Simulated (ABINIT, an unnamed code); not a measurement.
# BN (P6_3/mmc): elastic constants by linear response, part 2 of 4

How stiff is BN (P6_3/mmc), and how do its ions respond?

ABINIT 10.8.3; DFT LDA, scalar-relativistic, plane waves, PseudoDojo norm-conserving pseudopotentials.

So far. Step 3 (Relaxing the cell and atoms): The volume changes by -2.9 % in this run and stands -2.9 % from the first cell. The relaxed cell has a = 2.489, c = 6.488 Å (conventional setting).

The database entry behind the starting cell differs from later determinations by our own check (about 0.3 % short, minor phase), so it need not match the best structure at ambient conditions.

## 6. Linear response at Γ

The derivative of the wavefunctions by k comes first, since the response to a field is built on it; then the field and the displacements that symmetry doesn't supply are solved at q = 0. Strain perturbations add the elastic tensor; with an inversion centre the piezoelectric one vanishes.

It reads the wavefunctions written in step 4.

dfpt_gamma.abi

```
ndtset 2

# common to the responses
getwfk_filepath "gso_WFK"
kptopt 2
nqpt 1
qpt 0.0 0.0 0.0
asr 0
chneut 0

# d/dk
rfelfd1 2
rfdir1 1 1 1
iscf1 -3
tolwfr1 1.0d-20

# displacements, field, strain
rfphon2 1
rfatpol2 1 4
rfdir2 1 1 1
rfelfd2 3
getddk2 1
rfstrs2 3
tolvrs2 1.0d-10
prtwf2 0

# basis, mesh and filling
ecut 44.0
ecutsm 3.0
ngkpt 9 9 4
nshiftk 1
shiftk 0.0 0.0 0.5
istwfk *1
occopt 1
nband 8
nstep 100
diemac 9.0
prtebands 0
prtgsr 0
useylm 1

# cell and atoms
acell 4.703802864 4.703802864 12.26062513
rprim 
    1.0 0.0 0.0
    -0.5 0.8660254038 0.0
    0.0 0.0 1.0
ntypat 2
znucl 5 7
natom 4
typat 1 1 2 2
xred 
    1/3 2/3 0.25
    2/3 1/3 0.75
    1/3 2/3 0.75
    2/3 1/3 0.25
pp_dirpath "./pseudo"
pseudos "B.upf, N.upf"
```

Command:

```sh
$ OMP_NUM_THREADS=1 mpirun -n 4 abinit dfpt_gamma.abi > dfpt_gamma.log
```

Numbers of over 12 decimals in the logs are rounded to 6 here.

dfpt_gamma.abo, the main output file:

```text
[banners, grids, parts of the stress and lines that vanish by symmetry left out]
- input  file    -> dfpt_gamma.abi
- output file    -> dfpt_gamma.abo
- root for input  files -> dfpt_gammai
[...]
DATASET    1 : space group P6_3/m m c (#194); Bravais hP (primitive hexag.)
[...]
nfft =       67500          nkpt =         162
[...]
DATASET    2 : space group P6_3/m m c (#194); Bravais hP (primitive hexag.)
[...]
nfft =       67500          nkpt =         162
[...]
== DATASET  1 ==================================================================
[...]
cutoff_energies: {ecut:  44.0, pawecutdg:  -1.0, }
[...]
-  7.00000   5.00000  180309                  znucl, zion, pspdat
[...]
Perturbation : derivative vs k along direction   1
[...]
-ETOT  1  -38.942358509455     -3.894E+01 1.439E+00 0.000E+00
 ETOT  2  -39.045752874154     -1.034E-01 1.105E-02 0.000E+00
 ETOT  3  -39.046569016310     -8.161E-04 1.918E-04 0.000E+00
 ETOT  4  -39.046582631800     -1.362E-05 4.262E-06 0.000E+00
 ETOT  5  -39.046582950514     -3.187E-07 1.724E-07 0.000E+00
[...]
At SCF step   15   max residual=  9.94E-21 < tolwfr=  1.00E-20 =>converged.
[...]
Perturbation : derivative vs k along direction   2
[...]
-ETOT  1  -38.943293568593     -3.894E+01 1.439E+00 0.000E+00
[...]
At SCF step   15   max residual=  9.94E-21 < tolwfr=  1.00E-20 =>converged.
[...]
Perturbation : derivative vs k along direction   3
[...]
-ETOT  1  -4.266933     -4.267E+00 2.439E-02 0.000E+00
[...]
At SCF step   15   max residual=  9.99E-21 < tolwfr=  1.00E-20 =>converged.
[...]
1        1       1.4523008318    0.0000000000
     1        2      -0.5030917657    0.0000000000
     1        3       0.0000000000    0.0000000000
     2        1      -0.5030917657    0.0000000000
     2        2       0.8713804991   -0.0000000000
     2        3       0.0000000000    0.0000000000
     3        1       0.0000000000    0.0000000000
     3        2       0.0000000000    0.0000000000
     3        3       0.6573740535    0.0000000000
[...]
== DATASET  2 ==================================================================
[...]
cutoff_energies: {ecut:  44.0, pawecutdg:  -1.0, }
[...]
Perturbation : displacement of atom   1   along direction   1
[...]
-ETOT  1   10.398992654309     -1.509E+02 3.088E-01 1.309E+03
[...]
At SCF step    9       vres2   =  2.98E-11 < tolvrs=  1.00E-10 =>converged.
[...]
Perturbation : displacement of atom   1   along direction   3
[...]
-ETOT  1   23.335809934056     -7.850E+02 1.222E+00 3.111E+03
[...]
At SCF step   10       vres2   =  4.60E-11 < tolvrs=  1.00E-10 =>converged.
[...]
Perturbation : displacement of atom   3   along direction   1
[...]
-ETOT  1   11.896951993292     -8.218E+02 1.301E+00 3.381E+03
[...]
At SCF step    9       vres2   =  5.14E-11 < tolvrs=  1.00E-10 =>converged.
[...]
Perturbation : displacement of atom   3   along direction   3
[...]
-ETOT  1   39.409726024147     -5.837E+03 7.104E+00 2.084E+05
[...]
At SCF step   11       vres2   =  4.03E-12 < tolvrs=  1.00E-10 =>converged.
[...]
Perturbation : homogeneous electric field along direction   1
[...]
-ETOT  1  -168.58719733125     -1.686E+02 3.813E+00 7.169E+03
[...]
Perturbation : homogeneous electric field along direction   3
[...]
-ETOT  1  -7.762319     -7.762E+00 3.869E-01 7.258E+03
[...]
-ETOT  1   11.173900053575     -2.340E+01 1.450E+01 7.556E+03
[...]
-ETOT  1   11.215176663053     -2.336E+01 8.840E+00 7.596E+03
[...]
-ETOT  1   12.004929634485     -2.719E+01 1.421E+00 4.891E+04
[...]
-ETOT  1  0.183731     -1.580E+01 4.386E-01 3.246E+02
[...]
-ETOT  1  0.181256     -1.580E+01 2.924E-01 3.239E+02
[...]
At SCF step    9       vres2   =  2.30E-11 < tolvrs=  1.00E-10 =>converged.
[...]
-ETOT  1   3.910450     -1.541E+01 5.589E-01 2.657E+03
[...]
ETOT  8   3.141607     -1.934E-11 1.306E-11 2.091E-10
 ETOT  9   3.141607     -5.826E-13 1.159E-13 2.034E-11
 At SCF step    9       vres2   =  2.03E-11 < tolvrs=  1.00E-10 =>converged.
[...]
Dielectric tensor, in cartesian coordinates,
[...]
1    6   1    6         4.8431594933        -0.0000000000
   1    6   2    6        -0.0000000000        -0.0000000000
   1    6   3    6        -0.0000000000        -0.0000000000
   2    6   1    6        -0.0000000000        -0.0000000000
   2    6   2    6         4.8431594934        -0.0000000000
   2    6   3    6        -0.0000000000        -0.0000000000
   3    6   1    6        -0.0000000000        -0.0000000000
   3    6   2    6        -0.0000000000        -0.0000000000
   3    6   3    6         2.8422085109        -0.0000000000
  Effective charges, in cartesian coordinates,
[...]
1    1   1    6         2.6972025407         0.0000000000
   2    1   1    6         0.0000000000         0.0000000000
   3    1   1    6         0.0000000000         0.0000000000
   1    2   1    6         2.6972025407         0.0000000000
   2    2   1    6         0.0000000000         0.0000000000
[...]
Effective charges, in cartesian coordinates,
[...]
Rigid-atom elastic tensor , in cartesian coordinates,
[...]
2    4   2    7        -0.2693022425         0.0000000000
   2    4   3    7         0.0000000000         0.0000000000
   2    4   1    8        -0.0000000657         0.0000000000
   2    4   2    8         0.0000000048         0.0000000000
   2    4   3    8        -0.0000000003         0.0000000000
   3    4   1    7        -0.0000000720         0.0000000000
[...]
Rigid-atom proper piezoelectric tensor, in cartesian coordinates,
[...]
3    6   2    8         0.0000000000         0.0000000000
   3    6   3    8         0.0000000000         0.0000000000
  Phonon wavevector (reduced coordinates) :  0.00000  0.00000  0.00000
 Phonon energies in Hartree :
[...]
Phonon frequencies in cm-1    :
- -9.238074E-02  7.433151E-01  7.433155E-01  5.025986E+01  5.025986E+01
-  1.132065E+02  7.565268E+02  8.173423E+02  1.385809E+03  1.385809E+03
-  1.385848E+03  1.385848E+03
  Phonon at Gamma, with non-analyticity in the
[...]
Phonon energies in Hartree :
[...]
Phonon frequencies in cm-1    :
- -9.238074E-02  7.433151E-01  7.435573E-01  5.025986E+01  5.025986E+01
-  1.132065E+02  7.565268E+02  8.173423E+02  1.385809E+03  1.385809E+03
-  1.385848E+03  1.617571E+03
  Phonon at Gamma, with non-analyticity in the
[...]
Phonon energies in Hartree :
[...]
Phonon frequencies in cm-1    :
- -9.238075E-02  7.433155E-01  7.435570E-01  5.025986E+01  5.025986E+01
-  1.132065E+02  7.565268E+02  8.173423E+02  1.385809E+03  1.385809E+03
-  1.385848E+03  1.617571E+03
  Phonon at Gamma, with non-analyticity in the
[...]
Phonon energies in Hartree :
[...]
Phonon frequencies in cm-1    :
- -9.167184E-02  7.433151E-01  7.433155E-01  5.025986E+01  5.025986E+01
-  1.132065E+02  8.173423E+02  8.252494E+02  1.385809E+03  1.385809E+03
-  1.385848E+03  1.385848E+03
[...]
fcart2     0.0000000000E+00  0.0000000000E+00  0.0000000000E+00
           strten2     0.0000000000E+00  0.0000000000E+00  0.0000000000E+00
================================================================================
```

Read from the output:

| Quantity | Value |
| --- | --- |
| miss of the charge sum rule | 2.92e-4 e |
| largest acoustic frequency at the zone centre before the sum rule | 0.74 cm⁻¹ |
| highest optical zone-centre mode (no LO-TO term) | 1386 cm⁻¹ |
| lowest optical zone-centre mode | 50.26 cm⁻¹ |
| mean high-frequency dielectric constant | 4.176 |
| largest Born charge in size (third of the trace) | 2.070 e |

Born charge (rows field, columns displacement), before the sum rule (e), principal values of the symmetric part by kind of site:

| atom | atoms with these values | low | middle | high | mean |
| --- | --- | --- | --- | --- | --- |
| B1 | 2 | 0.82 | 2.70 | 2.70 | 2.07 |
| N3 | 2 | -2.70 | -2.70 | -0.82 | -2.07 |

In full for N3:

```
-2.70  0.00  0.00
 0.00 -2.70  0.00
 0.00  0.00 -0.82
```

High-frequency dielectric tensor:

```
4.84 0.00 0.00
0.00 4.84 0.00
0.00 0.00 2.84
```

The acoustic modes at Γ come out as far as 0.7 cm⁻¹ from zero, where they should vanish, a small numerical error; the Born charges miss their sum rule by 2.9e-4 e, which is good.

## 7. Modes with the sum rule

anaddb reads the merged derivatives, imposes the acoustic sum rule and charge neutrality, and adds the LO-TO term along chosen directions. Relaxed-ion constants follow from the clamped ones, the internal strain and the force constants.

anaddb.abi

```
ddb_filepath "gamma_DDB"
output_file "anaddb.abo"
outdata_prefix "anaddb"
asr 1
chneut 1
enunit 2
eivec 1
nph1l 1
qph1l 0.0 0.0 0.0 1.0
dieflag 3
nph2l 3
qph2l 
    1.0 0.0 0.0 0.0
    0.0 0.0 1.0 0.0
    1.0 1.0 1.0 0.0
elaflag 3
instrflag 1
```

mrgddb.in

```
gamma_DDB
merged
2
dfpt_gammao_DS2_DDB
gso_DDB
```

Command:

```sh
$ mrgddb < mrgddb.in > mrgddb.log
$ OMP_NUM_THREADS=1 anaddb anaddb.abi > anaddb.log
```

anaddb.abo, the main output file:

```text
[banners, grids, parts of the stress and lines that vanish by symmetry left out]
-outvars_anaddb: echo values of input variables ----------------------

 Flags :
[...]
Dielectric Tensor and Effective Charges
[...]
Effective charge tensors after
[...]
Phonon wavevector (reduced coordinates) :  0.00000  0.00000  0.00000
 Phonon energies in Hartree :
[...]
Phonon energies in meV     :
-  0.000000E+00  0.000000E+00  0.000000E+00  6.230748E+00  6.230748E+00
-  1.403582E+01  9.379737E+01  1.013375E+02  1.718184E+02  1.718184E+02
-  1.718232E+02  1.718232E+02
 Phonon frequencies in cm-1    :
-  0.000000E+00  0.000000E+00  0.000000E+00  5.025437E+01  5.025437E+01
-  1.132065E+02  7.565268E+02  8.173423E+02  1.385809E+03  1.385809E+03
-  1.385847E+03  1.385847E+03
 Phonon frequencies in Thz     :
-  0.000000E+00  0.000000E+00  0.000000E+00  1.506588E+00  1.506588E+00
-  3.393847E+00  2.268010E+01  2.450331E+01  4.154551E+01  4.154551E+01
-  4.154666E+01  4.154666E+01
 Phonon energies in Kelvin  :
-  0.000000E+00  0.000000E+00  0.000000E+00  7.230483E+01  7.230483E+01
-  1.628790E+02  1.088473E+03  1.175973E+03  1.993870E+03  1.993870E+03
-  1.993925E+03  1.993925E+03
[...]
-  1  0.00000000E+00  9.00605830E-07  3.32448075E-03
-     0.00000000E+00  0.00000000E+00  0.00000000E+00
-  2  0.00000000E+00  9.00605830E-07  3.32448075E-03
-     0.00000000E+00  0.00000000E+00  0.00000000E+00
-  3  0.00000000E+00  9.00605825E-07  3.32448071E-03
-     0.00000000E+00  0.00000000E+00  0.00000000E+00
-  4  0.00000000E+00  9.00605825E-07  3.32448071E-03
-     0.00000000E+00  0.00000000E+00  0.00000000E+00
[...]
-  1  4.68829867E-07 -3.32448071E-03  9.00600649E-07
-     0.00000000E+00  0.00000000E+00  0.00000000E+00
-  2  4.68829867E-07 -3.32448071E-03  9.00600649E-07
-     0.00000000E+00  0.00000000E+00  0.00000000E+00
-  3  4.68829865E-07 -3.32448069E-03  9.00600638E-07
-     0.00000000E+00  0.00000000E+00  0.00000000E+00
-  4  4.68829864E-07 -3.32448069E-03  9.00600638E-07
-     0.00000000E+00  0.00000000E+00  0.00000000E+00
[...]
-  1  3.32448083E-03  4.68819909E-07  0.00000000E+00
-     0.00000000E+00  0.00000000E+00  0.00000000E+00
-  2  3.32448083E-03  4.68819909E-07  0.00000000E+00
-     0.00000000E+00  0.00000000E+00  0.00000000E+00
-  3  3.32448081E-03  4.68819906E-07  0.00000000E+00
-     0.00000000E+00  0.00000000E+00  0.00000000E+00
-  4  3.32448081E-03  4.68819906E-07  0.00000000E+00
-     0.00000000E+00  0.00000000E+00  0.00000000E+00
[...]
-  1  2.23865400E-07  3.32694711E-03  0.00000000E+00
-     0.00000000E+00  0.00000000E+00  0.00000000E+00
-  2 -2.23865400E-07 -3.32694711E-03  0.00000000E+00
-     0.00000000E+00  0.00000000E+00  0.00000000E+00
[...]
-     1          0.000000     0.000000     0.000000     0.000000
-     2          0.000000    -0.000000     0.000000     0.000000
-     3          0.000000     0.000000    -0.000000     0.000000
-     4         -0.000000    -0.000000     0.000000     0.000000
-     5          0.000000    -0.000000     0.000000     0.000000
[...]
-     9          0.000000    -0.000000    -0.000000     0.000000
[...]
-   1     Real    0.0000E+00  0.0000E+00  0.0000E+00  0.0000E+00  0.0000E+00  0.0000E+00  0.0000E+00
[...]
-   2     Real    0.0000E+00  0.0000E+00  0.0000E+00  0.0000E+00  0.0000E+00  0.0000E+00  0.0000E+00
[...]
-   3     Real    0.0000E+00  0.0000E+00  0.0000E+00  0.0000E+00  0.0000E+00  0.0000E+00  0.0000E+00
[...]
-   4     Real    0.0000E+00  0.0000E+00  0.0000E+00  0.0000E+00  0.0000E+00  0.0000E+00  0.0000E+00
[...]
-   5     Real    0.0000E+00  0.0000E+00  0.0000E+00  0.0000E+00  0.0000E+00  0.0000E+00  0.0000E+00
[...]
-   9     Real    0.0000E+00  0.0000E+00  0.0000E+00  0.0000E+00  0.0000E+00  0.0000E+00  0.0000E+00
[...]
-  10     Real    0.0000E+00  0.0000E+00  0.0000E+00  0.0000E+00  0.0000E+00  0.0000E+00  0.0000E+00
[...]
-  11     Real    0.0000E+00  1.3082E-03  0.0000E+00  7.0532E-10  0.0000E+00  0.0000E+00  1.3082E-03
[...]
-  12     Real    1.3082E-03  0.0000E+00  0.0000E+00 -7.0532E-10  0.0000E+00  0.0000E+00  1.3082E-03
[...]
Phonon at Gamma, with non-analyticity in the
[...]
Phonon energies in Hartree :
[...]
Phonon energies in meV     :
[...]
-  1.718232E+02  2.005534E+02
 Phonon frequencies in cm-1    :
[...]
-  1.385847E+03  1.617572E+03
 Phonon frequencies in Thz     :
[...]
-  4.154666E+01  4.849359E+01
 Phonon energies in Kelvin  :
[...]
-  1.993925E+03  2.327325E+03
[...]
Phonon at Gamma, with non-analyticity in the
[...]
Phonon energies in Hartree :
[...]
Phonon energies in meV     :
[...]
-  1.718232E+02  1.718232E+02
 Phonon frequencies in cm-1    :
[...]
-  1.385847E+03  1.385847E+03
 Phonon frequencies in Thz     :
[...]
-  4.154666E+01  4.154666E+01
 Phonon energies in Kelvin  :
[...]
-  1.993925E+03  1.993925E+03
[...]
-  4  3.37849371E-07 -5.91969179E-07 -3.32448077E-03
-     0.00000000E+00  0.00000000E+00  0.00000000E+00
[...]
-  1  1.34166255E-06  3.32448054E-03 -5.91832793E-07
-     0.00000000E+00  0.00000000E+00  0.00000000E+00
-  2  1.34166255E-06  3.32448054E-03 -5.91832793E-07
-     0.00000000E+00  0.00000000E+00  0.00000000E+00
-  3  1.34166254E-06  3.32448052E-03 -5.91832787E-07
-     0.00000000E+00  0.00000000E+00  0.00000000E+00
-  4  1.34166254E-06  3.32448052E-03 -5.91832787E-07
-     0.00000000E+00  0.00000000E+00  0.00000000E+00
[...]
-  1  3.32448058E-03 -1.34160238E-06  3.38088243E-07
-     0.00000000E+00  0.00000000E+00  0.00000000E+00
[...]
Phonon at Gamma, with non-analyticity in the
[...]
Phonon energies in Hartree :
[...]
Phonon energies in meV     :
-  0.000000E+00  0.000000E+00  0.000000E+00  6.230748E+00  6.230748E+00
-  1.403582E+01  9.522539E+01  1.013375E+02  1.718184E+02  1.718184E+02
-  1.718232E+02  1.946889E+02
 Phonon frequencies in cm-1    :
-  0.000000E+00  0.000000E+00  0.000000E+00  5.025437E+01  5.025437E+01
-  1.132065E+02  7.680446E+02  8.173423E+02  1.385809E+03  1.385809E+03
-  1.385847E+03  1.570272E+03
 Phonon frequencies in Thz     :
-  0.000000E+00  0.000000E+00  0.000000E+00  1.506588E+00  1.506588E+00
-  3.393847E+00  2.302540E+01  2.450331E+01  4.154551E+01  4.154551E+01
-  4.154666E+01  4.707556E+01
 Phonon energies in Kelvin  :
-  0.000000E+00  0.000000E+00  0.000000E+00  7.230483E+01  7.230483E+01
-  1.628790E+02  1.105045E+03  1.175973E+03  1.993870E+03  1.993870E+03
-  1.993925E+03  2.259271E+03
[...]
-  3 -2.06525290E-03  2.06525290E-03  0.00000000E+00
-     0.00000000E+00  0.00000000E+00  0.00000000E+00
-  4 -2.06525290E-03  2.06525290E-03  0.00000000E+00
-     0.00000000E+00  0.00000000E+00  0.00000000E+00
[...]
Direction                     Dielectric constant
[...]
Elastic Tensor (clamped ion) (unit:10^2GP):
[...]
Elastic Tensor (relaxed ion) (unit:10^2GP):
[...]
0.0000000  -0.0000000   0.0000000  -0.0000000  18.1466583  -0.0000016
   0.0000000  -0.0000000   0.0000000   0.0000000  -0.0000016   0.2843793
-
```

Read from the output:

```
lowest optical zone-centre mode      : 50.25 cm⁻¹
mean static dielectric constant      : 5.526
highest mode moved by the LO-TO term : 1618 cm⁻¹
```

No LO-TO term; unit eigenvectors of the mass-weighted matrix, from anaddb's displacements. Modes at Γ, with each element's share of the kinetic energy:

| mode | frequency (cm⁻¹) | B % | N % |
| --- | --- | --- | --- |
| 1 | 0.0 | 44 | 56 |
| 2 | 0.0 | 44 | 56 |
| 3 | 0.0 | 44 | 56 |
| 4 | 50.3 | 44 | 56 |
| 5 | 50.3 | 44 | 56 |
| 6 | 113.2 | 44 | 56 |
| 7 | 756.5 | 56 | 44 |
| 8 | 817.3 | 56 | 44 |
| 9 | 1385.8 | 56 | 44 |
| 10 | 1385.8 | 56 | 44 |
| 11 | 1385.8 | 56 | 44 |
| 12 | 1385.8 | 56 | 44 |

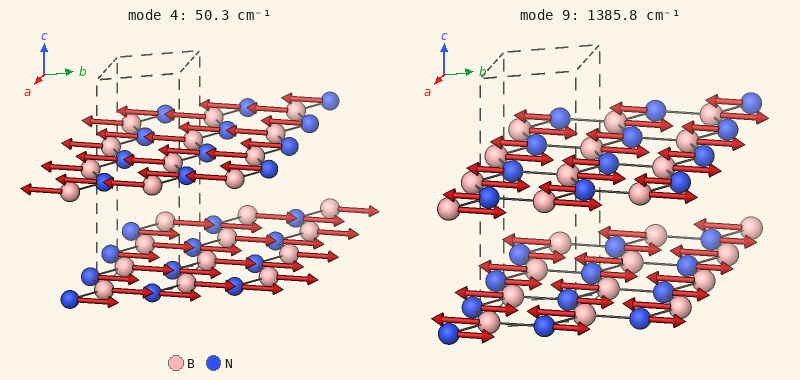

Displacement patterns of modes 4 and 9 at Γ; arrows are exaggerated. 4×3×1 cells are drawn.

Static dielectric tensor (ions relaxed, fixed cell):

```
6.60 0.00 0.00
0.00 6.60 0.00
0.00 0.00 3.38
```

C, clamped ions (GPa):

```
959.1 172.2   2.4   0.0   0.0   0.0
172.2 959.1   2.4   0.0   0.0   0.0
  2.4   2.4  28.3   0.0   0.0   0.0
  0.0   0.0   0.0   5.5   0.0   0.0
  0.0   0.0   0.0   0.0   5.5   0.0
  0.0   0.0   0.0   0.0   0.0 393.4
```

C, relaxed ions (GPa):

```
917.3 214.0   2.4   0.0   0.0   0.0
214.0 917.3   2.4   0.0   0.0   0.0
  2.4   2.4  28.3   0.0   0.0   0.0
  0.0   0.0   0.0   5.5   0.0   0.0
  0.0   0.0   0.0   0.0   5.5   0.0
  0.0   0.0   0.0   0.0   0.0 351.6
```

The rule moves no optical mode by more than 0.1 cm⁻¹.

(Part 2 of 4 ends here.)

[Host names and launcher messages were left out of these logs when they were recorded.]

[Logs are printed without paths, hosts, clocks, repeated set-up lines and the standing remarks that a program may print on its own settings, such as how far it seeks lower states.]

[Hosts, paths, dates, database ids (printed as entryN), source tags and the programs' standing remarks are cut or masked in the printed files.]
